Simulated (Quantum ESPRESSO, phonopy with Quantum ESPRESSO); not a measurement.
# Phonon transport in BP (F-43m) with pw.x and phono3py, part 5 of 5

Wanted: κ(T) of BP with its sensitivity to mesh, solver and scattering.

Quantum ESPRESSO 7.5; DFT PBE, scalar-relativistic, plane waves, GBRV ultrasoft pseudopotentials.

So far. Step 4 (Ground state at this cell): On a basis chosen for the relaxed cell the pressure is 0.053 GPa, small enough for phonons. Step 5 (Born charges and dielectric tensor): The Born charges sum to zero within 0.0021 e; the rest is removed before use. Acoustic frequencies in this log differ from zero by the error of the sum rule, which ph.x does not impose.

### Step 6. Forces on a displaced cell

System of this step: BP. The cell holds 54 atoms: 27 B and 27 P. Its edges and angles: a = 9.644 Å, b = 9.644 Å, c = 9.644 Å, α = 60.0°, β = 60.0°, γ = 60.0°. It derives from BP, repeated 3×3×3.

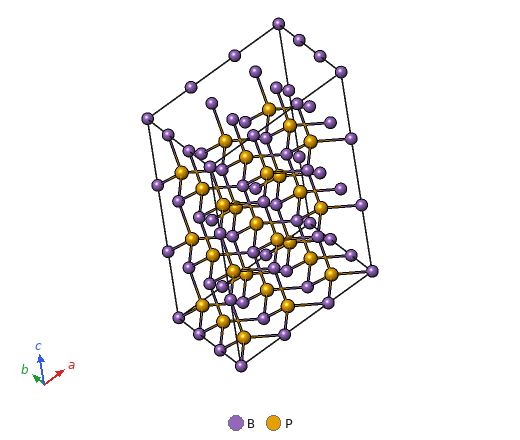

The cell of this step (boron purple, phosphorus orange). Bonds to atoms that aren't drawn are left out. Some periodic images of atoms are drawn too.

The input, disp-00001.in:

```
&control
   calculation = 'scf'
   prefix = 'x'
   outdir = './tmp'
   pseudo_dir = './pseudo'
   tprnfor = .true.
   disk_io = 'none'
/
&system
   ibrav = 0
   nat = 54
   ntyp = 2
   ecutwfc = 40.0
   ecutrho = 240.0
   occupations = 'fixed'
   nbnd = 110
/
&electrons
   conv_thr = 1.0d-11
   mixing_beta = 0.7
   electron_maxstep = 100
/
ATOMIC_SPECIES
 B      10.8100  B.upf
 P      30.9738  P.upf
CELL_PARAMETERS angstrom
     0.000000000    6.819000000    6.819000000
     6.819000000    0.000000000    6.819000000
     6.819000000    6.819000000    0.000000000
ATOMIC_POSITIONS crystal
 B      0.002073931   0.000000000   0.000000000
 B      0.333333333   0.000000000   0.000000000
 B      0.666666667   0.000000000   0.000000000
 B      0.000000000   0.333333333   0.000000000
 B      0.333333333   0.333333333   0.000000000
 B      0.666666667   0.333333333   0.000000000
 B      0.000000000   0.666666667   0.000000000
 B      0.333333333   0.666666667   0.000000000
 B      0.666666667   0.666666667   0.000000000
 B      0.000000000   0.000000000   0.333333333
 B      0.333333333   0.000000000   0.333333333
 B      0.666666667   0.000000000   0.333333333
 B      0.000000000   0.333333333   0.333333333
 B      0.333333333   0.333333333   0.333333333
 B      0.666666667   0.333333333   0.333333333
 B      0.000000000   0.666666667   0.333333333
 B      0.333333333   0.666666667   0.333333333
 B      0.666666667   0.666666667   0.333333333
 B      0.000000000   0.000000000   0.666666667
 B      0.333333333   0.000000000   0.666666667
 B      0.666666667   0.000000000   0.666666667
 B      0.000000000   0.333333333   0.666666667
 B      0.333333333   0.333333333   0.666666667
 B      0.666666667   0.333333333   0.666666667
 B      0.000000000   0.666666667   0.666666667
 B      0.333333333   0.666666667   0.666666667
 B      0.666666667   0.666666667   0.666666667
 P      0.083333333   0.083333333   0.083333333
 P      0.416666667   0.083333333   0.083333333
 P      0.750000000   0.083333333   0.083333333
 P      0.083333333   0.416666667   0.083333333
 P      0.416666667   0.416666667   0.083333333
 P      0.750000000   0.416666667   0.083333333
 P      0.083333333   0.750000000   0.083333333
 P      0.416666667   0.750000000   0.083333333
 P      0.750000000   0.750000000   0.083333333
 P      0.083333333   0.083333333   0.416666667
 P      0.416666667   0.083333333   0.416666667
 P      0.750000000   0.083333333   0.416666667
 P      0.083333333   0.416666667   0.416666667
 P      0.416666667   0.416666667   0.416666667
 P      0.750000000   0.416666667   0.416666667
 P      0.083333333   0.750000000   0.416666667
 P      0.416666667   0.750000000   0.416666667
 P      0.750000000   0.750000000   0.416666667
 P      0.083333333   0.083333333   0.750000000
 P      0.416666667   0.083333333   0.750000000
 P      0.750000000   0.083333333   0.750000000
 P      0.083333333   0.416666667   0.750000000
 P      0.416666667   0.416666667   0.750000000
 P      0.750000000   0.416666667   0.750000000
 P      0.083333333   0.750000000   0.750000000
 P      0.416666667   0.750000000   0.750000000
 P      0.750000000   0.750000000   0.750000000
K_POINTS automatic
 3 3 3 0 0 0
```

The run is started by

```
$ OMP_NUM_THREADS=1 mpirun -n 4 pw.x -nk 4 -in disp-00001.in > disp-00001.out
```

Log:

```text
[banner, memory and clock lines left out]
Program PWSCF v.7.5

     Message from routine setup:
     using ibrav=0 with symmetry is DISCOURAGED, use correct ibrav instead

     G-vector sticks info

     bravais-lattice index     =            0
     lattice parameter (alat)  =      18.2236  a.u.
     unit-cell volume          =    4279.4570 (a.u.)^3
     number of atoms/cell      =           54
     number of atomic types    =            2
     number of electrons       =       216.00
     number of Kohn-Sham states=          110
     kinetic-energy cutoff     =      40.0000  Ry
     charge density cutoff     =     240.0000  Ry
     scf convergence threshold =      1.0E-11
     mixing beta               =       0.7000
     number of iterations used =            8  plain     mixing
     Exchange-correlation=  SLA  PW   PBX  PBC
                           (   1   4   3   4   0   0   0)

     celldm(1)=  18.223616  celldm(2)=   0.000000  celldm(3)=   0.000000
     celldm(4)=   0.000000  celldm(5)=   0.000000  celldm(6)=   0.000000

     crystal axes: (cart. coord. in units of alat)
               a(1) = (   0.000000   0.707107   0.707107 )
               a(2) = (   0.707107   0.000000   0.707107 )
               a(3) = (   0.707107   0.707107   0.000000 )

     reciprocal axes: (cart. coord. in units 2 pi/alat)
               b(1) = ( -0.707107  0.707107  0.707107 )
               b(2) = (  0.707107 -0.707107  0.707107 )
               b(3) = (  0.707107  0.707107 -0.707107 )

     PseudoPot. # 1 for B  read from file:
     ./pseudo/B.upf
     Pseudo is Ultrasoft + core correction, Zval =  3.0
     Using radial grid of  781 points,  4 beta functions with:
                l(1) =   0
                l(2) =   0
                l(3) =   1
                l(4) =   1
     Q(r) pseudized with  8 coefficients,  rinner =    1.100   1.100   1.100

     PseudoPot. # 2 for P  read from file:
     ./pseudo/P.upf
     Pseudo is Ultrasoft + core correction, Zval =  5.0
     Using radial grid of  903 points,  6 beta functions with:
                l(1) =   0
                l(2) =   0
                l(3) =   1
                l(4) =   1
                l(5) =   2
                l(6) =   2
     Q(r) pseudized with  8 coefficients,  rinner =    1.300   1.300   1.300
                                                       1.300   1.300

     atomic species   valence    mass     pseudopotential
     B                 3.00    10.81000     B ( 1.00)
     P                 5.00    30.97380     P ( 1.00)

      2 Sym. Ops. (no inversion) found

   Cartesian axes

     site n.     atom                  positions (alat units)
         1        B      tau(   1) = (   0.0000000   0.0014665   0.0014665  )
         2        B      tau(   2) = (   0.0000000   0.2357023   0.2357023  )
         3        B      tau(   3) = (   0.0000000   0.4714045   0.4714045  )
         4        B      tau(   4) = (   0.2357023   0.0000000   0.2357023  )
         5        B      tau(   5) = (   0.2357023   0.2357023   0.4714045  )
         6        B      tau(   6) = (   0.2357023   0.4714045   0.7071068  )
         7        B      tau(   7) = (   0.4714045   0.0000000   0.4714045  )
         8        B      tau(   8) = (   0.4714045   0.2357023   0.7071068  )
         9        B      tau(   9) = (   0.4714045   0.4714045   0.9428090  )
        10        B      tau(  10) = (   0.2357023   0.2357023   0.0000000  )
[...]
23        B      tau(  23) = (   0.7071068   0.7071068   0.4714045  )
        24        B      tau(  24) = (   0.7071068   0.9428090   0.7071068  )
        25        B      tau(  25) = (   0.9428090   0.4714045   0.4714045  )
        26        B      tau(  26) = (   0.9428090   0.7071068   0.7071068  )
        27        B      tau(  27) = (   0.9428090   0.9428090   0.9428090  )
        28        P      tau(  28) = (   0.1178511   0.1178511   0.1178511  )
        29        P      tau(  29) = (   0.1178511   0.3535534   0.3535534  )
        30        P      tau(  30) = (   0.1178511   0.5892557   0.5892557  )
        31        P      tau(  31) = (   0.3535534   0.1178511   0.3535534  )
        32        P      tau(  32) = (   0.3535534   0.3535534   0.5892557  )
        33        P      tau(  33) = (   0.3535534   0.5892557   0.8249579  )
        34        P      tau(  34) = (   0.5892557   0.1178511   0.5892557  )
        35        P      tau(  35) = (   0.5892557   0.3535534   0.8249579  )
        36        P      tau(  36) = (   0.5892557   0.5892557   1.0606602  )
        37        P      tau(  37) = (   0.3535534   0.3535534   0.1178511  )
[...]
50        P      tau(  50) = (   0.8249579   0.8249579   0.5892557  )
        51        P      tau(  51) = (   0.8249579   1.0606602   0.8249579  )
        52        P      tau(  52) = (   1.0606602   0.5892557   0.5892557  )
        53        P      tau(  53) = (   1.0606602   0.8249579   0.8249579  )
        54        P      tau(  54) = (   1.0606602   1.0606602   1.0606602  )

     number of k points=    10
                       cart. coord. in units 2pi/alat
        k(    1) = (   0.0000000   0.0000000   0.0000000), wk =   0.0740741
        k(    2) = (   0.2357023   0.2357023  -0.2357023), wk =   0.2962963
[...]
Davidson diagonalization with overlap
     ethr =  3.05E-10,  avg # of iterations =  6.0

     total energy              =    -593.28267592 Ry
     estimated scf accuracy    <       0.00000305 Ry

     iteration # 11     ecut=    40.00 Ry     beta= 0.70
     Davidson diagonalization with overlap
     ethr =  3.05E-10,  avg # of iterations =  4.7

     total energy              =    -593.28267614 Ry
     estimated scf accuracy    <       0.00000028 Ry

     iteration # 12     ecut=    40.00 Ry     beta= 0.70
     Davidson diagonalization with overlap
     ethr =  1.31E-10,  avg # of iterations =  5.3

     total energy              =    -593.28267616 Ry
     estimated scf accuracy    <       0.00000005 Ry

     iteration # 13     ecut=    40.00 Ry     beta= 0.70
     Davidson diagonalization with overlap
     ethr =  2.37E-11,  avg # of iterations =  4.1

     total energy              =    -593.28267618 Ry
     estimated scf accuracy    <          8.0E-10 Ry

     iteration # 14     ecut=    40.00 Ry     beta= 0.70
     Davidson diagonalization with overlap
     ethr =  3.70E-13,  avg # of iterations = 14.9

     total energy              =    -593.28267618 Ry
     estimated scf accuracy    <          6.1E-10 Ry

     iteration # 15     ecut=    40.00 Ry     beta= 0.70
     Davidson diagonalization with overlap
     ethr =  2.82E-13,  avg # of iterations =  1.3

     total energy              =    -593.28267618 Ry
     estimated scf accuracy    <          2.5E-10 Ry

     iteration # 16     ecut=    40.00 Ry     beta= 0.70
     Davidson diagonalization with overlap
     ethr =  1.14E-13,  avg # of iterations =  1.5

     total energy              =    -593.28267618 Ry
     estimated scf accuracy    <          1.1E-10 Ry

     iteration # 17     ecut=    40.00 Ry     beta= 0.70
     Davidson diagonalization with overlap
     ethr =  1.00E-13,  avg # of iterations =  2.4

     End of self-consistent calculation

          k = 0.0000 0.0000 0.0000 ( 18197 PWs)   bands (ev):

    -6.2616  -4.3637  -4.3575  -4.3568  -4.3568  -4.3568  -4.3568  -4.3561
    -4.3502  -3.6899  -3.6847  -3.6847  -3.6847  -3.6846  -3.6795  -1.8807
    -1.8697  -1.8692  -1.8686  -1.8686  -1.8683  -1.8683  -1.8679  -1.8679
    -1.8673  -1.8669  -1.8561   1.3326   1.3402   1.3406   1.3408   1.3415
     1.3422   1.3422   1.3430   1.3436   1.3439   1.3443   1.3518   2.4368
     2.4401   2.4431   2.4431   2.4431   2.4431   2.4460   2.4491   2.8469
     2.8479   2.8517   2.8526   2.8530   2.8534   2.8534   2.8538   2.8543
     2.8551   2.8590   2.8599   3.5531   3.5576   3.5587   3.5588   3.5598
     3.5644   5.6635   5.6715   5.6722   5.6726   5.6729   5.6730   5.6730
     5.6730   5.6733   5.6737   5.6744   5.6819   6.0955   6.1003   6.1040
[...]
7.7039   9.1375   9.1432   9.1490  10.5375  10.5445

          k = 0.2357 0.2357-0.2357 ( 18306 PWs)   bands (ev):

[...]
8.1708   8.1784   8.7891   8.7975  10.9055  10.9121

          k = 0.4714 0.0000-0.0000 ( 18278 PWs)   bands (ev):

[...]
8.2292   8.2316   8.2328   8.2342  10.4205  11.0838

          k =-0.0000-0.4714 0.4714 ( 18258 PWs)   bands (ev):

[...]
7.6079   7.9221   7.9223   8.8061  10.7610  11.7350

          k =-0.2357 0.2357 0.2357 ( 18306 PWs)   bands (ev):

[...]
8.1710   8.1753   8.7888   8.7935  10.9066  10.9097

          k = 0.2357 0.2357 0.2357 ( 18306 PWs)   bands (ev):

[...]
8.1737   8.1781   8.7929   8.7978  10.9090  10.9101

          k =-0.0000 0.4714 0.0000 ( 18278 PWs)   bands (ev):

[...]
8.2256   8.2314   8.2320   8.2391  10.4206  11.0838

          k =-0.0000-0.4714-0.4714 ( 18258 PWs)   bands (ev):

[...]
7.6079   7.9178   7.9266   8.8060  10.7612  11.7325

          k =-0.4714-0.0000-0.4714 ( 18258 PWs)   bands (ev):

[...]
7.6106   7.9182   7.9233   8.8097  10.7626  11.7321

          k = 0.4714 0.0000-0.4714 ( 18258 PWs)   bands (ev):

[...]
4.8232   5.0255   5.0282   5.0296   5.0328   5.1388   5.1414   5.1714
     5.1728   5.1737   5.1744   5.1822   5.2825   5.2835   5.2852   5.2872
     5.8440   5.8453   5.8913   5.8962   6.0990   6.1036   6.2704   6.2728
     6.3803   6.3822   6.3833   6.3902   6.5394   6.8879   6.8922   6.8935
     6.8957   7.1079   7.1132   7.2292   7.4746   7.4812   7.5583   7.5650
     7.6054   7.9210   7.9262   8.8023  10.7597  11.7313

     highest occupied, lowest unoccupied level (ev):     9.1490   10.4205

!    total energy              =    -593.28267618 Ry
     estimated scf accuracy    <          1.1E-12 Ry

     The total energy is the sum of the following terms:
     one-electron contribution =     180.54349646 Ry
     hartree contribution      =      34.35865312 Ry
     xc contribution           =    -242.63525549 Ry
     ewald contribution        =    -565.54957026 Ry

     convergence has been achieved in  17 iterations

     Forces acting on atoms (cartesian axes, Ry/au):

     atom    1 type  1   force =    -0.00040277   -0.01052520   -0.01052520
     atom    2 type  1   force =     0.00027792    0.00037752    0.00037752
     atom    3 type  1   force =    -0.00027477    0.00036146    0.00036146
     atom    4 type  1   force =     0.00006004   -0.00024055    0.00003563
     atom    5 type  1   force =    -0.00000014    0.00002737    0.00002721
     atom    6 type  1   force =    -0.00005879    0.00003168   -0.00023825
     atom    7 type  1   force =     0.00033375   -0.00051790    0.00030999
     atom    8 type  1   force =    -0.00033790    0.00031006   -0.00051390
     atom    9 type  1   force =    -0.00000020    0.00002727    0.00002727
     atom   10 type  1   force =     0.00006004    0.00003563   -0.00024055
[...]
atom   50 type  2   force =     0.00000013   -0.00001623   -0.00001677
     atom   51 type  2   force =     0.00006174    0.00002440   -0.00001396
     atom   52 type  2   force =    -0.00008536   -0.00001892   -0.00001892
     atom   53 type  2   force =     0.00008381   -0.00001853   -0.00001853
     atom   54 type  2   force =     0.00000017   -0.00002176   -0.00002176

     Total force =     0.017375     Total SCF correction =     0.000003
     Message from routine punch:
     Nothing written, as per user request (disk_io='none')
```

Run time: 11 min. Hardware: 4 MPI ranks of Arm Neoverse V2, shared host.

Numbers from this step:

```yaml
gap_on_the_k_mesh: 1.272 eV
```

At this level the gap is 1.27 eV on the k-mesh of the self-consistent run, which can miss the band edges.

### Step 7. Harmonic phonons by phonopy

This step: DFT PBE, scalar-relativistic, plane waves, GBRV ultrasoft pseudopotentials (phonopy with Quantum ESPRESSO 4.10.0 / 7.5).

Wall time 11 min (8 threads).

Numbers from this step:

| Property | Result |
| --- | --- |
| point group | -43m |
| highest frequency | 806 cm⁻¹ |
| Debye temperature from the second moment | 1079 K |
| lowest frequency on the path | 0 cm⁻¹ |
| zero-point energy | 0.2004 eV/cell |
| Γ frequencies | 0, 0, 0, 800.6, 800.6, 800.6 cm⁻¹ (negative: imaginary) |

Phonopy, LO-TO term from ph.x's tensors. Phonon branches along the path, in cm⁻¹:

| point | branch 1 | branch 2 | branch 3 | branch 4 | branch 5 | branch 6 |
| --- | --- | --- | --- | --- | --- | --- |
| Γ | 0 | 0 | 0 | 801 | 801 | 805 |
| X | 311 | 311 | 522 | 688 | 688 | 779 |
| U | 304 | 398 | 471 | 671 | 703 | 779 |
| jump to K | 304 | 398 | 471 | 671 | 703 | 779 |
| Γ | 0 | 0 | 0 | 801 | 801 | 805 |
| L | 226 | 226 | 501 | 753 | 754 | 754 |
| W | 351 | 400 | 446 | 677 | 692 | 774 |
| X | 311 | 311 | 522 | 688 | 688 | 779 |

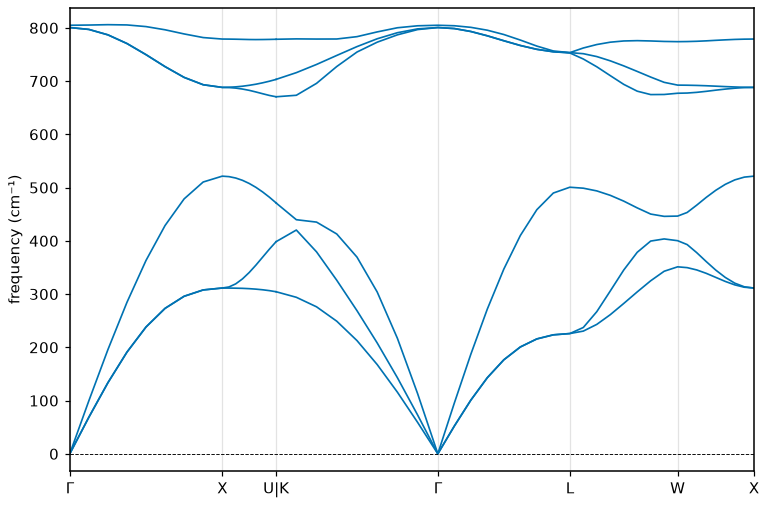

Phonon branches along the path.

The modes has structure finer than the step of the table below, so its rows give means over 50 cm⁻¹, whole bins alone (the curve runs from -10 to 840 cm⁻¹). Peaks (cm⁻¹: height): B 776.0: 0.0452; P 305.5: 0.0132, 460.6: 0.0137, 776.0: 0.00683.

Phonopy on the run's constants, 21x21x21 mesh, Gaussian sigma 6.1 cm⁻¹. Modes against wavenumber; means over each step; values in 1/cm⁻¹/cell:

| wavenumber (cm⁻¹) | B | P |
| --- | --- | --- |
| 50 | 3.8e-5 | 1.1e-4 |
| 100 | 1.6e-4 | 4.7e-4 |
| 150 | 4.0e-4 | 0.00124 |
| 200 | 0.00104 | 0.00341 |
| 250 | 0.00228 | 0.00826 |
| 300 | 0.00262 | 0.0113 |
| 350 | 0.00130 | 0.00682 |
| 400 | 8.6e-4 | 0.00520 |
| 450 | 6.5e-4 | 0.00974 |
| 500 | 1.4e-4 | 0.00394 |
| 550 | 0 | 1.7e-5 |
| 600 | 0 | 0 |
| 650 | 0.00151 | 6.8e-5 |
| 700 | 0.0159 | 0.00263 |
| 750 | 0.0188 | 0.00425 |
| 800 | 0.0143 | 0.00254 |

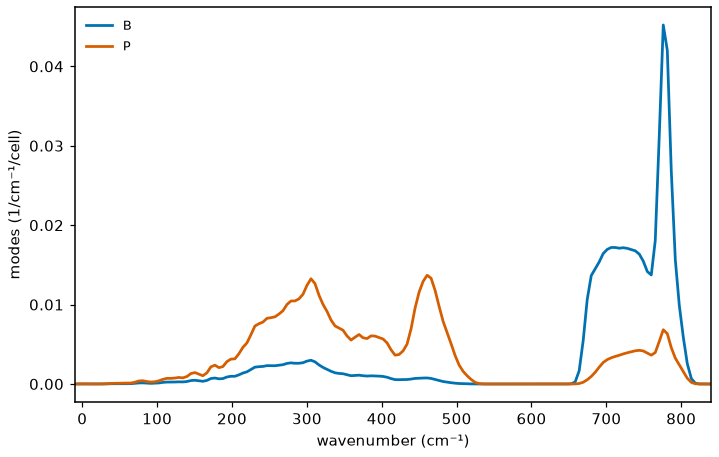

Modes against wavenumber.

Harmonic. Thermo, by row:

| T (K) | F_vib (meV/atom) | S (J/mol-atom/K) | C_V (J/mol-atom/K) |
| --- | --- | --- | --- |
| 0 | 100.2 | 0 | 0 |
| 50 | 100.2 | 0.108 | 0.4 |
| 100 | 99.95 | 1.086 | 3.027 |
| 150 | 98.93 | 2.946 | 6.383 |
| 200 | 96.82 | 5.23 | 9.606 |
| 250 | 93.48 | 7.688 | 12.45 |
| 300 | 88.85 | 10.17 | 14.78 |
| 350 | 82.95 | 12.6 | 16.64 |
| 400 | 75.82 | 14.91 | 18.09 |
| 450 | 67.51 | 17.11 | 19.23 |
| 500 | 58.1 | 19.19 | 20.12 |
| 550 | 47.65 | 21.14 | 20.84 |
| 600 | 36.21 | 22.98 | 21.41 |
| 650 | 23.85 | 24.71 | 21.87 |
| 700 | 10.62 | 26.35 | 22.25 |
| 750 | -3.44 | 27.89 | 22.57 |
| 800 | -18.28 | 29.36 | 22.84 |
| 850 | -33.86 | 30.75 | 23.06 |
| 900 | -50.14 | 32.07 | 23.25 |
| 950 | -67.09 | 33.34 | 23.42 |
| 1000 | -84.68 | 34.54 | 23.56 |

No LO-TO term. The modes at Γ (shares of kinetic energy by element, %):

| mode | frequency (cm⁻¹) | symmetry | B % | P % |
| --- | --- | --- | --- | --- |
| 1 | 0.0 | T2 | 26 | 74 |
| 2 | 0.0 | T2 | 26 | 74 |
| 3 | 0.0 | T2 | 26 | 74 |
| 4 | 800.6 | T2 | 74 | 26 |
| 5 | 800.6 | T2 | 74 | 26 |
| 6 | 800.6 | T2 | 74 | 26 |

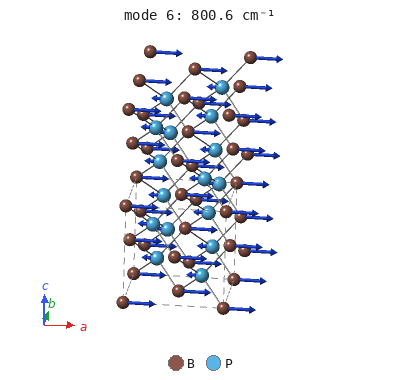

Displacement patterns of mode 6 at Γ; arrows are exaggerated. Bonds to atoms that aren't drawn are left out. 1×2×2 conventional cells are drawn. Some periodic images of atoms are drawn too.

No mode is imaginary beyond numerical noise along the path.

The time given is that of the 2 pw.x runs on displaced cells behind this step.

### Step 8. Outcome

| Property | Result |
| --- | --- |
| κ at 300 K | not obtained |

What this shows: The third-order batch did not finish on sound settings.

[Logs are printed without paths, hosts, clocks, repeated set-up lines and the standing remarks that a program may print on its own settings, such as how far it seeks lower states.]

[Hosts, paths, dates, database ids (printed as entryN), source tags and the programs' standing remarks are cut or masked in the printed files.]

[A step with changed settings may run another functional than the one named; its input shows which.]

[Of the runs on displaced cells, only some may be shown.]
